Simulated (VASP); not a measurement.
# Adsorption of SiH3Cl on the (1 1 1) face of CuI, part 2 of 7

Does SiH3Cl stick to the (1 1 1) face of CuI, and does it stay whole? The molecule starts over a bridge site, upright. The start is a cell from a database of measured crystal structures.

VASP 6.6.1, plane waves and PAW; the level of theory is named at each step.

So far. Step 2 (Surface relaxation): The run ended after 17 ionic steps, 0.324 eV below its first step, once the forces on the free atoms met EDIFFG = -0.03.

The database entry behind the starting cell differs from later determinations by our own check (about 0.15 % long (mineral sample)), so it need not match the best structure at ambient conditions.

## (3) Vacuum level and density of states

Level of this step: LDA; plane waves and PAW (Cu, I) (VASP).

A static run writes the electrostatic potential without exchange and correlation (LVHAR), which is flat in the vacuum and gives the level to count from. The dipole correction cancels the field that unlike faces would set up across the vacuum.

The input, INCAR:

```
SYSTEM = CuI
PREC = Normal
ENCUT = 300
EDIFF = 1E-06
NELM = 120
ISMEAR = 0
SIGMA = 0.05
LREAL = Auto
ALGO = Fast
GGA = CA
NBANDS = 109
LORBIT = 11
LWAVE = .FALSE.
LCHARG = .TRUE.
IDIPOL = 3
LDIPOL = .TRUE.
DIPOL = 0.5 0.5 0.393
LVHAR = .TRUE.
LVACPOTAV = .TRUE.
LELF = .TRUE.
NEDOS = 1500
```

The input, POSCAR:

```
CuI
1.0
    8.5743768287      0.0000000000      0.0000000000
   -4.2871884143      7.4256281552      0.0000000000
    0.0000000000      0.0000000000     24.9595933526
Cu I
8 8
Direct
    0.5000000000      0.0000000000      0.3076973200
    0.5000000000      0.5000000000      0.3076973200
    0.0000000000      0.0000000000      0.3076973200
    0.0000000000      0.5000000000      0.3076973200
    0.6666666700      0.8333333300      0.4494704706
    0.6666666700      0.3333333300      0.4494704706
    0.1666666700      0.8333333300      0.4494704706
    0.1666666700      0.3333333300      0.4494704706
    0.1666666700      0.8333333300      0.3427587400
    0.1666666700      0.3333333300      0.3427587400
    0.6666666700      0.8333333300      0.3427587400
    0.6666666700      0.3333333300      0.3427587400
    0.3333333300      0.6666666700      0.4737604747
    0.3333333300      0.1666666700      0.4737604747
    0.8333333300      0.6666666700      0.4737604747
    0.8333333300      0.1666666700      0.4737604747
```

The input, KPOINTS:

```
Automatic mesh
0
Gamma
2 2 1
0 0 0
```

Potentials, in the order of the species: Cu and I (LDA family, release 64).

The run is started by

```sh
mpirun -np 4 vasp_std
```

Output:

```text
[banner, memory and clock lines left out]
running    4 mpi-ranks, on    1 nodes
 distrk:  each k-point on    4 cores,    1 groups
 distr:  one band on    1 cores,    4 groups

 POSCAR found type information on POSCAR CuI
 POSCAR found :  2 types and      16 ions
 LDA part: xc-table for (Slater(with rela. corr.)+CA(PZ))
 , standard interpolation
|                                                                             |
|           W    W    AA    RRRRR   N    N  II  N    N   GGGG   !!!           |
|           W    W   A  A   R    R  NN   N  II  NN   N  G    G  !!!           |
|           W    W  A    A  R    R  N N  N  II  N N  N  G       !!!           |
|           W WW W  AAAAAA  RRRRR   N  N N  II  N  N N  G  GGG   !            |
|           WW  WW  A    A  R   R   N   NN  II  N   NN  G    G                |
|           W    W  A    A  R    R  N    N  II  N    N   GGGG   !!!           |
|                                                                             |
|     The number of bands has been changed from the values supplied in        |
|     The orbitals not found in the WAVECAR file will be initialized with     |
|     random numbers, which is usually adequate. For correlated               |
|     calculations, however, you should redo the groundstate calculation.     |
|     I found NBANDS = 109. Now, NBANDS = 112.                                |
|                                                                             |

 POSCAR, INCAR and KPOINTS ok, starting setup
 FFT: planning ... GRIDC
 FFT: planning ... GRID_SOFT
 FFT: planning ... GRID
 WAVECAR not read
 entering main loop
       N       E                     dE             d eps       ncg     rms          rms(c)
DAV:   1     0.959607223354E+03    0.95961E+03   -0.34581E+04   448   0.650E+02
DAV:   2     0.580223634021E+02   -0.90158E+03   -0.82622E+03   520   0.214E+02
DAV:   3    -0.460066726454E+02   -0.10403E+03   -0.10187E+03   600   0.872E+01
DAV:   4    -0.537866769988E+02   -0.77800E+01   -0.77355E+01   648   0.270E+01
DAV:   5    -0.541432783543E+02   -0.35660E+00   -0.35620E+00   640   0.534E+00    0.147E+01
RMM:   6    -0.526325029437E+02    0.15108E+01   -0.24995E+01   553   0.285E+01    0.916E+00
RMM:   7    -0.517423161292E+02    0.89019E+00   -0.65250E+00   561   0.166E+01    0.517E+00
RMM:   8    -0.517243190283E+02    0.17997E-01   -0.89341E-01   633   0.293E+00    0.141E+00
RMM:   9    -0.517199280058E+02    0.43910E-02   -0.27999E-01   577   0.280E+00    0.974E-01
RMM:  10    -0.517222435744E+02   -0.23156E-02   -0.10651E-01   633   0.120E+00    0.410E-01
RMM:  11    -0.517219516684E+02    0.29191E-03   -0.21582E-02   611   0.580E-01    0.328E-01
RMM:  12    -0.517228967016E+02   -0.94503E-03   -0.75130E-03   603   0.329E-01    0.169E-01
RMM:  13    -0.517229303773E+02   -0.33676E-04   -0.30112E-03   627   0.224E-01    0.215E-01
RMM:  14    -0.517231872997E+02   -0.25692E-03   -0.71608E-04   664   0.636E-02    0.234E-01
RMM:  15    -0.517234310979E+02   -0.24380E-03   -0.13168E-04   588   0.408E-02    0.135E-01
RMM:  16    -0.517241093858E+02   -0.67829E-03   -0.20719E-04   613   0.449E-02    0.791E-02
RMM:  17    -0.517241579787E+02   -0.48593E-04   -0.58037E-05   616   0.285E-02    0.546E-02
RMM:  18    -0.517243964936E+02   -0.23851E-03   -0.33756E-05   594   0.185E-02    0.156E-02
RMM:  19    -0.517244382309E+02   -0.41737E-04   -0.17955E-05   585   0.134E-02    0.177E-02
RMM:  20    -0.517245086320E+02   -0.70401E-04   -0.12036E-05   585   0.139E-02    0.218E-02
RMM:  21    -0.517245265268E+02   -0.17895E-04   -0.38254E-06   521   0.870E-03    0.195E-02
RMM:  22    -0.517245391975E+02   -0.12671E-04   -0.19995E-06   455   0.405E-03    0.132E-02
RMM:  23    -0.517245441982E+02   -0.50008E-05   -0.79834E-07   419   0.452E-03    0.730E-03
RMM:  24    -0.517245483721E+02   -0.41739E-05   -0.41361E-07   422   0.246E-03    0.512E-03
RMM:  25    -0.517245506067E+02   -0.22345E-05   -0.42087E-07   405   0.369E-03    0.482E-03
RMM:  26    -0.517245515986E+02   -0.99191E-06   -0.11391E-07   367   0.190E-03
|                                                                             |
|           W    W    AA    RRRRR   N    N  II  N    N   GGGG   !!!           |
|           W    W   A  A   R    R  NN   N  II  NN   N  G    G  !!!           |
|           W    W  A    A  R    R  N N  N  II  N N  N  G       !!!           |
|           W WW W  AAAAAA  RRRRR   N  N N  II  N  N N  G  GGG   !            |
|           WW  WW  A    A  R   R   N   NN  II  N   NN  G    G                |
|           W    W  A    A  R    R  N    N  II  N    N   GGGG   !!!           |
|                                                                             |
|     Did not find any points to average over, which means that no vacuum     |
|     field-free region was found. Please increase the size of  your cell     |
|     in the dimension of the dipole correction to obtain accurate            |
|     workfunction values.                                                    |
|                                                                             |

   1 F= -.51724552E+02 E0= -.51724552E+02  d E =-.258401E-11
```

It took 49 s on 4 MPI ranks of AMD EPYC 7R43, shared host; peak memory 0.74 GiB; 3.2 min of CPU time.

Parts of OUTCAR (step 3):

```text
The static configuration has the point symmetry C_3v.

 Found      2 irreducible k-points:

   k-points           NKPTS =      2   k-points in BZ     NKDIM =      2   number of bands    NBANDS=    112

   NELECT =     144.0000    total number of electrons

 dipolmoment           0.000000      0.000000      0.535478 electrons x Angstroem

 E-fermi :  -1.8376

 k-point     1 :       0.0000    0.0000    0.0000
  band No.  band energies     occupation
    ...
     68      -3.0771      2.00000
     69      -2.9462      2.00000
     70      -2.9461      2.00000
     71      -2.0744      2.00000
     72      -2.0743      2.00000
     73      -1.2738      0.00000
     74      -0.5860      0.00000
     75      -0.5859      0.00000
     76      -0.5859      0.00000
     77      -0.0462      0.00000
    ...

 k-point     2 :       0.5000    0.0000    0.0000
  band No.  band energies     occupation
    ...
     68      -3.0363      2.00000
     69      -3.0051      2.00000
     70      -3.0051      2.00000
     71      -2.6802      2.00000
     72      -2.6802      2.00000
     73      -0.6923      0.00000
     74      -0.6923      0.00000
     75      -0.3708      0.00000
     76      -0.3708      0.00000
     77       0.9047      0.00000
    ...

  Total      -13.7885860    -13.7885860     -5.9830614     -0.0000000      0.0000000     -0.0000000
  in kB      -13.9013522    -13.9013522     -6.0319923     -0.0000000      0.0000000     -0.0000000
  external PRESSURE =     -11.2782322 kB  Pullay stress =       0.0000000 kB

 POSITION                                       TOTAL-FORCE (eV/Angst)
 -----------------------------------------------------------------------------------
      4.28719      0.00000      7.68000         0.000000     -0.000000      1.060755
      2.14359      3.71281      7.68000         0.000000     -0.000000      1.060755
      0.00000      0.00000      7.68000         0.000000     -0.000000      1.060755
     -2.14359      3.71281      7.68000         0.000000     -0.000000      1.060755
      2.14359      6.18802     11.21860         0.000000     -0.000000     -0.017014
      4.28719      2.47521     11.21860         0.000000     -0.000000     -0.017014
     -2.14359      6.18802     11.21860         0.000000     -0.000000     -0.017014
      0.00000      2.47521     11.21860         0.000000     -0.000000     -0.017014
     -2.14359      6.18802      8.55512        -0.000000      0.000000     -1.070425
      0.00000      2.47521      8.55512        -0.000000      0.000000     -1.070425
      2.14359      6.18802      8.55512        -0.000000     -0.000000     -1.070425
      4.28719      2.47521      8.55512         0.000000     -0.000000     -1.070425
     -0.00000      4.95042     11.82487         0.000000     -0.000000      0.026685
      2.14359      1.23760     11.82487         0.000000      0.000000      0.026685
      4.28719      4.95042     11.82487         0.000000     -0.000000      0.026685
      6.43078      1.23760     11.82487         0.000000     -0.000000      0.026685
 -----------------------------------------------------------------------------------
    total drift:                               -0.000565     -0.000904      0.207739

  FREE ENERGIE OF THE ION-ELECTRON SYSTEM (eV)
  ---------------------------------------------------
  free  energy   TOTEN  =       -51.7245515986 eV

  energy  without entropy=      -51.7245515986  energy(sigma->0) =      -51.72455160

 vacuum level on the upper side and lower side of the slab         3.280         1.756

[... 7 parts as in an earlier step ...]

[... 2 further parts left out ...]
```

Numbers from this step:

| Property | Result |
| --- | --- |
| electronic cycles | 26 |
| free energy (TOTEN) | -51.7246 eV |
| Fermi energy | -1.838 eV |
| dipole moment | 0, 0, 0.5355 e·Å |
| vacuum levels | 3.28, 1.756 eV |
| ionisation potentials of the upper and lower face | 5.354, 3.830 eV |
| electron affinities of the upper and lower face | 4.554, 3.030 eV |
| gap on the k-mesh | 0.8005 eV |
| least direct gap on the k-mesh | 0.8005 eV |

The density of states has structure finer than the step of the table below, so its rows give means over 1 eV, whole bins alone (the curve runs from -12.0 to 8.37 eV). Peaks (eV: height): total -4.1: 107, -2.3: 142, -2.0: 107, -0.9: 66.6; Cu s -5.1: 8.59, 1.4: 4.83, 1.7: 6.00, 3.4: 4.60; Cu d -2.3: 131, -2.0: 96.5, -1.7: 46.7, -1.3: 41.6; I p -5.1: 22.8, -4.6: 13.0, -4.1: 40.0, -0.9: 13.8.

Table of density of states by energy, zero at the valence-band top; means over each step; values in states/eV/cell:

```
energy (eV)  total    Cu s    Cu d    I p
         -7      0       0       0      0
         -6   2.70   0.326  0.0818  0.947
         -5   15.9    1.53    1.25   5.77
         -4   19.8   0.153    5.39   7.31
         -3   9.97  0.0376    3.54   3.07
         -2   56.4   0.266    49.8   1.07
         -1   22.3   0.243    14.0   3.67
          0   1.06       0   0.551  0.300
          1   4.33   0.733   0.225  0.604
          2   4.21   0.823   0.107  0.410
          3   9.47    1.13   0.378  0.423
          4   10.8   0.649   0.323  0.673
          5   19.3   0.836   0.418   1.30
          6   26.7   0.230   0.637   1.18
          7   5.23  0.0498  0.0421  0.282
```

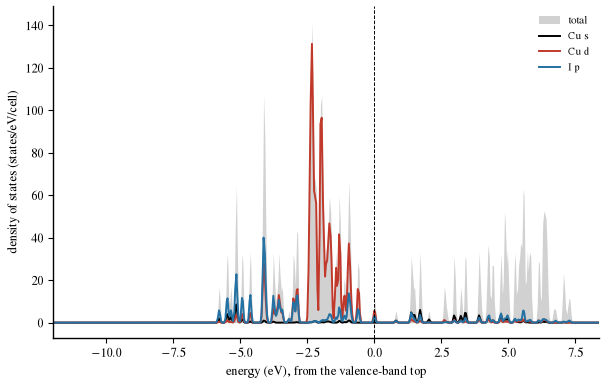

Density of states, plotted against energy.

Zero at the Fermi level. The planar average of the electrostatic potential by height:

```
height (Å)  planar average of the electrostatic potential (eV)
         0                                                3.60
         1                                                3.60
         2                                                3.60
         3                                                3.60
         4                                                3.60
         5                                                3.58
         6                                                3.40
         7                                               0.280
         8                                               -11.7
         9                                               -8.29
        10                                                3.11
        11                                               -6.46
        12                                               -12.6
        13                                                3.44
        14                                                5.04
        15                                                5.12
        16                                                5.12
        17                                                5.12
        18                                                5.12
        19                                                5.12
        20                                                5.12
        21                                                5.12
        22                                                4.81
        23                                                3.60
        24                                                3.60
```

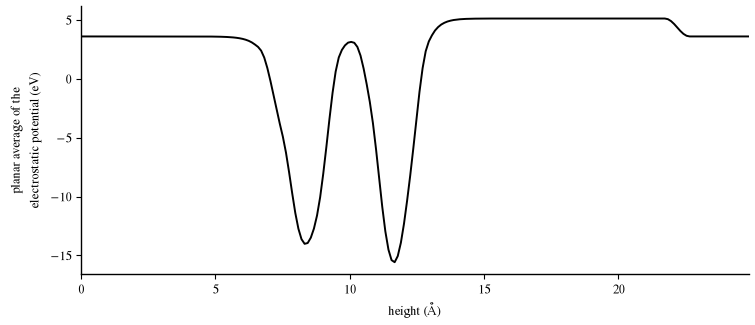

Planar average of the electrostatic potential against height.

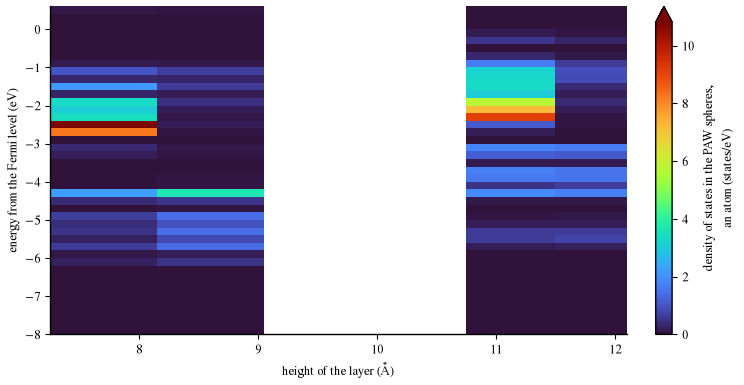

Density of states in the PAW spheres, an atom over height of the layer and energy from the Fermi level.

Force by atom:

```
atom  x (eV/Å)  y (eV/Å)  z (eV/Å)  size
 Cu1      0.00      0.00      1.06  1.06
 Cu2      0.00      0.00      1.06  1.06
 Cu3      0.00      0.00      1.06  1.06
 Cu4      0.00      0.00      1.06  1.06
 Cu5      0.00      0.00     -0.02  0.02
 Cu6      0.00      0.00     -0.02  0.02
 Cu7      0.00      0.00     -0.02  0.02
 Cu8      0.00      0.00     -0.02  0.02
  I9      0.00      0.00     -1.07  1.07
 I10      0.00      0.00     -1.07  1.07
 I11      0.00      0.00     -1.07  1.07
 I12      0.00      0.00     -1.07  1.07
 I13      0.00      0.00      0.03  0.03
 I14      0.00      0.00      0.03  0.03
 I15      0.00      0.00      0.03  0.03
 I16      0.00      0.00      0.03  0.03
```

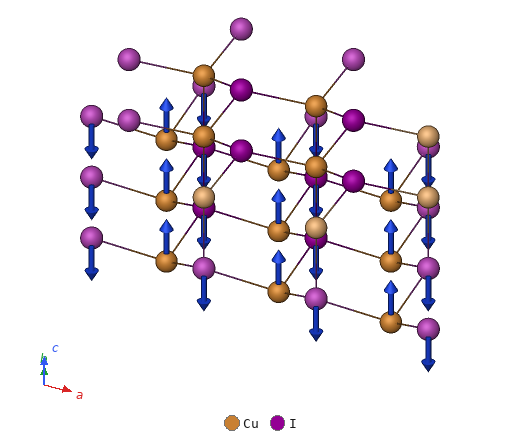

Force as arrows, the longest 1.07 eV/Å. Some periodic images of atoms are drawn too.

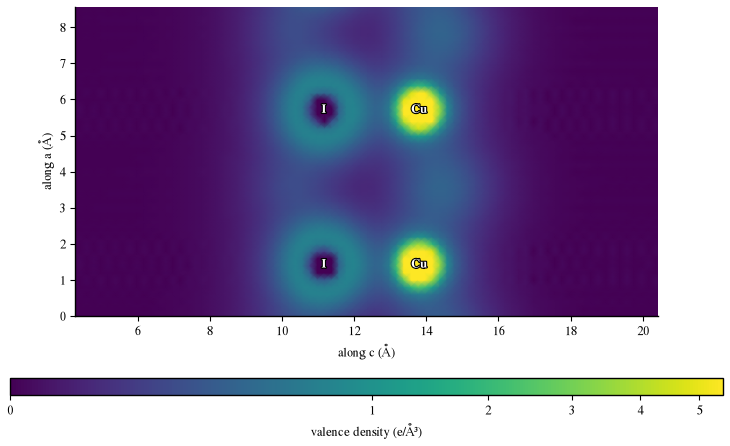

Valence density in the ca plane at fractional y = 0.333, with atoms of Cu and I within 0.2 Å of it. It is the smooth field of the valence electrons, not physical close to the nuclei. The colour scale is stretched toward low values. The far vacuum is left out of the map.

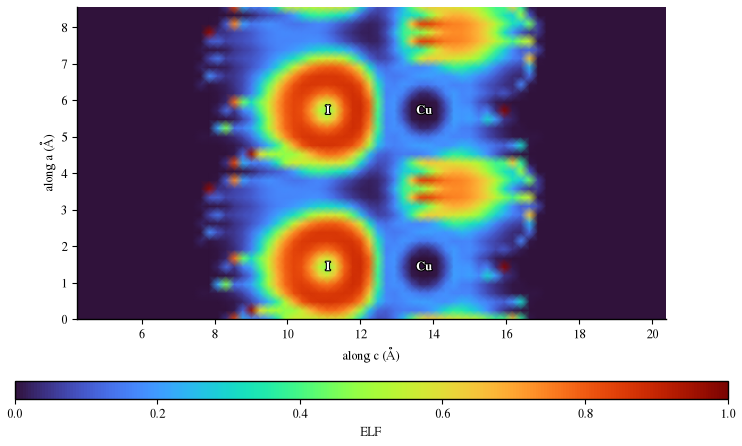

ELF in the ca plane at fractional y = 0.333, with atoms of Cu and I within 0.2 Å of it. It is the smooth field of the valence electrons, not physical close to the nuclei. The far vacuum is left out of the map.

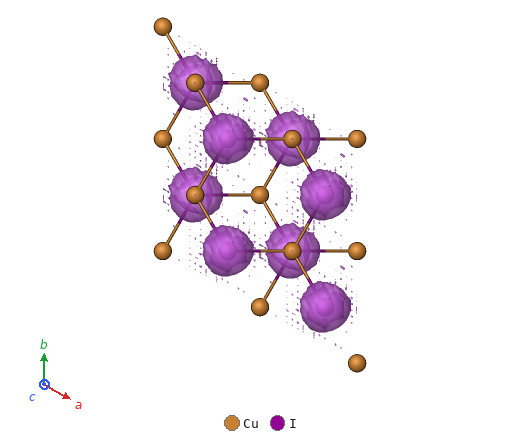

Surface of ELF = 0.85. Bonds to atoms that aren't drawn are left out.

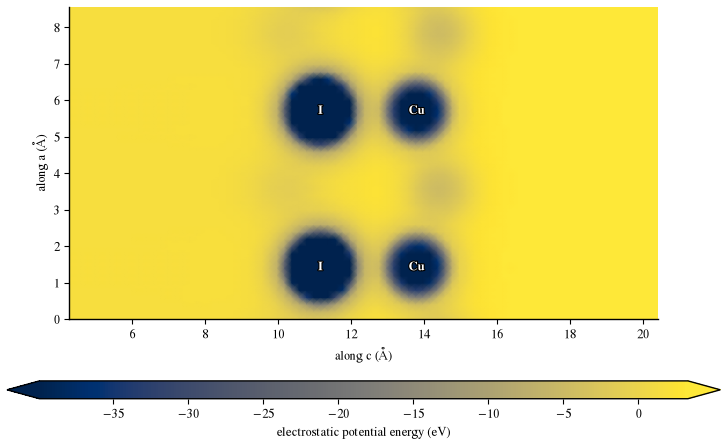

Electrostatic potential energy in the ca plane at fractional y = 0.333, with atoms of Cu and I within 0.2 Å of it. With pseudopotentials it is smooth inside the atoms' cores, unlike the true potential. The far vacuum is left out of the map.

The map of layer states is cut here 0.5 eV above the Fermi level, so it leaves out the states above that.

The vacuum level lies 5.35 eV above the highest filled level at the upper face; the two faces differ by 1.52 eV, the step that the slab's dipole of 0.535 e·Å makes.

VASP counts the dipole in electrons times Å, so a positive number points the physical dipole along −c.

The program found no field-free point at its default tolerance, but its printed level agrees with the flat part of the planar average.

[end of part 2 of 7]

[Lines on the potential files, build, host, timing and source positions are cut from VASP's logs without a mark.]

[Logs are printed without paths, hosts, clocks, repeated set-up lines and the standing remarks that a program may print on its own settings, such as how far it seeks lower states.]

[Hosts, paths, dates, database ids (printed as entryN), source tags and the programs' standing remarks are cut or masked in the printed files.]

[Runs that stopped without an error message from VASP are left out.]

[In band tables of VASP the shares of atoms and orbitals are scaled to a sum of 1 inside the atoms' spheres.]
